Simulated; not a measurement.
# The band structure of H₂

H₂ in the tetragonal space group I4/mmm, a = 3.524 Å and c = 4.518 Å. The plot shows bands calculated with the PBEsol functional (a plane-wave cutoff of 980 eV and 10 × 10 × 10 k-points). Dots are the computed points. Zero is the top of the valence band.

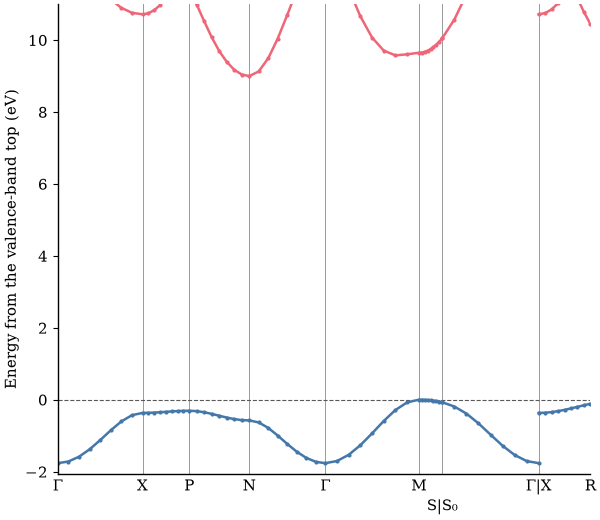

**Where on the path does the valence band peak?** At M.

**Where is the bottom of the conduction band?** At N.

**Is the gap on this path direct, and how large is it?** Indirect, 9.00 eV; the smallest vertical gap is 9.57 eV.

Gaps from PBEsol tend to fall short of measured ones, often by a third or more. The run says nothing on whether this crystal structure is the stable one.

Cost of the run (SCF, dense-mesh levels and bands, from a saved state, PBEsol, H, 2 atoms, k-mesh 10×10×10, cutoff 979.6 eV, dense mesh 16×16×16): 12 s of wall time on 4 threads of Intel Xeon at 2.50GHz (Skylake/Cascade Lake), shared host. The earlier runs whose files it reads are not counted.
